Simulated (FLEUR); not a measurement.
**Energy of Ag along an even scaling of the cell**

System: Ag (2 atoms in the cell).
Method: Kohn-Sham DFT of a periodic cell, PBEsol, all-electron, no spin polarisation (FLEUR MaX-R8.1 (later development tree)).

The 7 runs differ only in the geometry, by an even scaling of the cell at fixed fractional positions. The structure derives from an entry of the Crystallography Open Database.

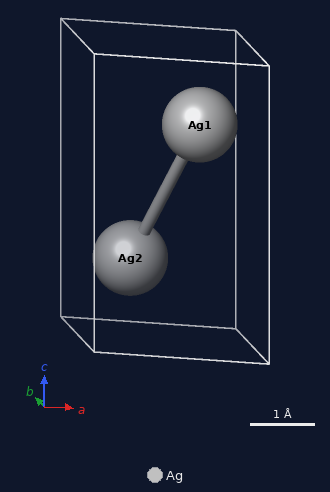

Figure 1. The structure of run 4 (ball-and-stick view of the cell of the calculation, seen slightly off an axis; atoms are numbered from 1 in the order of the input). An atom can appear more than once, as a periodic image.

**Input of run 4**
```
<?xml version="1.0" encoding="UTF-8" standalone="no"?>
<fleurInput fleurInputVersion="0.39">
   <comment>
      Ag                                                                                                  
   </comment>
   <calculationSetup>
      <cutoffs Kmax="4.1" Gmax="12.7" GmaxXC="12.7" numbands="0"/>
      <scfLoop itmax="60" minDistance="0.00001" maxIterBroyd="15" imix="Anderson" alpha="0.05" precondParam="0.0" spinf="2.0" sdNocoIR="T"/>
      <coreElectrons ctail="T" frcor="F" kcrel="0" coretail_lmax="0"/>
      <xcFunctional name="PBEs" relativisticCorrections="F"/>
      <magnetism jspins="1"/>
      <soc l_soc="F" theta="0.0" phi="0.0" spav="F"/>
      <expertModes spex="0" secvar="F"/>
      <geometryOptimization l_f="T" forcealpha="1.0" forcemix="BFGS" epsdisp="0.0005" epsforce="0.0002"/>
      <ldaU l_linMix="F" mixParam="0.05" spinf="1.0"/>
   </calculationSetup>
   <cell>
      <bzIntegration valenceElectrons="38.0" mode="hist" fermiSmearingEnergy="0.00183747">
         <kPointListSelection listName="default-1"/>
         <!-- k-points included here -->
         <xi:include xmlns:xi="http://www.w3.org/2001/XInclude" href="kpts.xml"> </xi:include>
      </bzIntegration>
      <!-- symmetry operations included here -->
      <xi:include xmlns:xi="http://www.w3.org/2001/XInclude" href="sym.xml"> </xi:include>
      <bulkLattice scale="1.0">
         <bravaisMatrix>
            <row-1>    5.5368975450780002     0.0000000000000000     0.0000000000000000</row-1>
            <row-2>   -2.7684487725390001     4.7950939322111532     0.0000000000000000</row-2>
            <row-3>    0.0000000000000000     0.0000000000000000     9.0517881368340003</row-3>
         </bravaisMatrix>
      </bulkLattice>
   </cell>
   <atomSpecies>
      <species name="Silver (Ag)" element="Ag" atomicNumber="47">
         <mtSphere radius="2.49" gridPoints="847" logIncrement="0.015"/>
         <atomicCutoffs lmax="10" lnonsphr="10"/>
         <electronConfig flipSpins="F">
            <coreConfig>(1s1/2) (2s1/2) (2p1/2) (2p3/2) (3s1/2) (3p1/2) (3p3/2) (3d3/2) (3d5/2)</coreConfig>
            <valenceConfig>(4s1/2) (4p1/2) (4p3/2) (5s1/2) (4d3/2) (4d5/2)</valenceConfig>
            <stateOccupation state="(5s1/2)" spinUp="0.500000" spinDown="0.500000"/>
         </electronConfig>
         <energyParameters s="5" p="5" d="4" f="4"/>
         <lo type="SCLO" l="0" n="4" eDeriv="0"/>
         <lo type="SCLO" l="1" n="4" eDeriv="0"/>
         <lo type="SCLO" l="1" n="4" eDeriv="1"/>
         <lo type="SCLO" l="2" n="4" eDeriv="2"/>
         <lo type="SCLO" l="3" n="4" eDeriv="2"/>
      </species>
   </atomSpecies>
   <atomGroups>
      <atomGroup species="Silver (Ag)">
         <relPos label="                   1">-1.000/3.000 1.000/3.000 -1.000/4.000</relPos>
         <relPos label="                   2">1.000/3.000 -1.000/3.000 1.000/4.000</relPos>
         <force calculate="T" relaxXYZ="TTT"/>
      </atomGroup>
   </atomGroups>
   <output dos="F" band="F" slice="F">
      <checks vchk="F" cdinf="F"/>
      <bandDOS minEnergy="-.5*Htr" maxEnergy="0.5*Htr" sigma="0.015" storeEVData="T"/>
      <vacuumDOS vacdos="F" integ="F" star="F" nstars="0" locx1="0.0" locy1="0.0" locx2="0.0" locy2="0.0" nstm="0" tworkf="0.0"/>
      <unfoldingBand unfoldBand="F" supercellX="1" supercellY="1" supercellZ="1"/>
      <plotting iplot="0" polar="F">
         <plot TwoD="T" vec1="  1.0  0.0  0.0" vec2="  0.0  1.0  0.0" vec3="  0.0  0.0  1.0" zero="  0.0  0.0  0.0" file="plot"/>
      </plotting>
      <chargeDensitySlicing numkpt="0" minEigenval="0.0" maxEigenval="0.0" nnne="0" pallst="F"/>
      <specialOutput eonly="F"/>
      <moessbauerParams electricFieldGradient="T" isomerShift="T" coreHyperfine="T" valenceHyperfine="T"/>
      <magneticCircularDichroism mcd="F" energyLo="-10.0" energyUp="0.0"/>
   </output>
  <!-- We include the file relax.xml here to enable relaxations (see documentation) -->
  <xi:include xmlns:xi="http://www.w3.org/2001/XInclude" href="relax.xml"> <xi:fallback/> </xi:include>
</fleurInput>
```

Command:
```bash
inpgen -f crystal.txt -profile fastHighL; fleur_MPI
```

Lattice vectors (Å) and fractional positions of run 4:
```
   2.930000    0.000000    0.000000
  -1.465000    2.537454    0.000000
   0.000000    0.000000    4.790000
Ag  0.666667  0.333333  0.750000
Ag  0.333333  0.666667  0.250000
```

Run 3 has the same physical settings and fractional positions; its lattice vectors (Å) are:
```
   2.910335    0.000000    0.000000
  -1.455167    2.520424    0.000000
   0.000000    0.000000    4.757851
```

**Results, with one run withheld**

```csv
run,volume per atom (Å³),"free energy per atom, from the lowest run given (meV)"
1,16.738,0.00
2,17.094,2.87
3,17.450,?
4,17.806,22.30
5,18.162,37.69
6,18.518,56.12
7,18.875,77.32
```

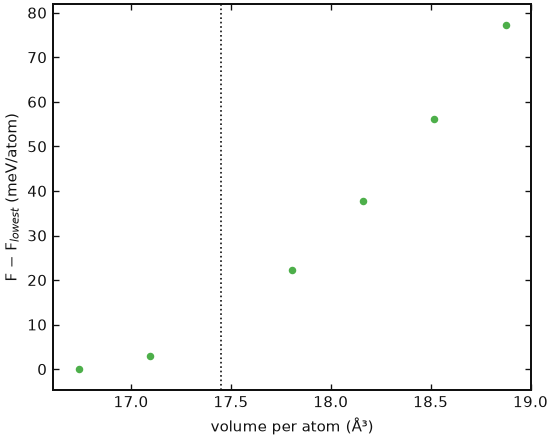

Figure 2. Free energy per atom of the runs given; the dotted line marks run 3.

What should run 3 give?

A cubic polynomial in V^(−2/3) (the Birch–Murnaghan form), fitted to the 6 runs given, misses them by at most 0.02 meV per atom. With x = V^(−2/3) − 0.14647 Å⁻², it reads F = 23.599 − 7182.8 x + 5.2562e+05 x² + 3.1955e+06 x³ (meV per atom). At run 3 it gives 10.52 meV per atom, and the run itself gives 10.52. The fit has no minimum inside this range.

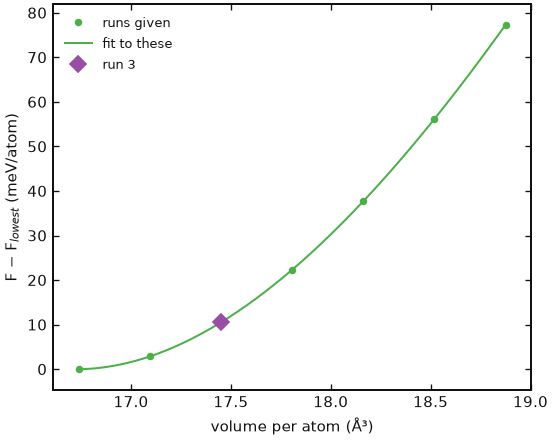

Figure 3. The fit and the withheld run.

**Output (run 3)**
```
Welcome to FLEUR        (www.flapw.de)
      MaX-Release 8.1          (www.max-centre.eu)

 ========== k-point set info ==========
 Selected k-point list: default-1
 k-point list type: mesh
 10 x 10 x 6
 Number of k points: 56

 ------------Calculation Setup---------------------------
 Number of MPI-tasks      :            1
 Number of PE/node        :            1
 Number of OMP-threads    :            1
 Most efficient MPI parallelization for:
           1           2           4           7           8          14          28          56
 Additional eigenvalue parallelization possible
 Number of basis functions:          358
 Approximate size of matrices (H+S) per k-point:         0.002 GB
 --------------------------------------------------------

 Iteration:     1   Distance:      11.57089907 me/bohr^3

 Iteration:     2   Distance:       9.81906288 me/bohr^3

 Iteration:     3   Distance:       3.70011811 me/bohr^3

 Iteration:     4   Distance:       3.58713527 me/bohr^3

 Iteration:     5   Distance:       1.74640453 me/bohr^3

 Iteration:     6   Distance:       0.08774340 me/bohr^3

 Iteration:     7   Distance:       0.15010608 me/bohr^3

 Iteration:     8   Distance:       0.00528326 me/bohr^3

 Iteration:     9   Distance:       0.00570473 me/bohr^3

 Iteration:    10   Distance:       0.00055473 me/bohr^3

 Iteration:    11   Distance:       0.00003064 me/bohr^3

 Iteration:    12   Distance:       0.00000991 me/bohr^3

 ********************************************************************
 Run finished successfully
 Stop message:
   all done
 ********************************************************************
```

Wall-clock times with 2 atoms in the input: PBEsol equation of state (6 runs), 27 to 32 s each; PBEsol single point, 48 s. They ran on one thread of Arm Neoverse V2. This isn't a like-for-like benchmark. The hosts were shared, so the times are rough.
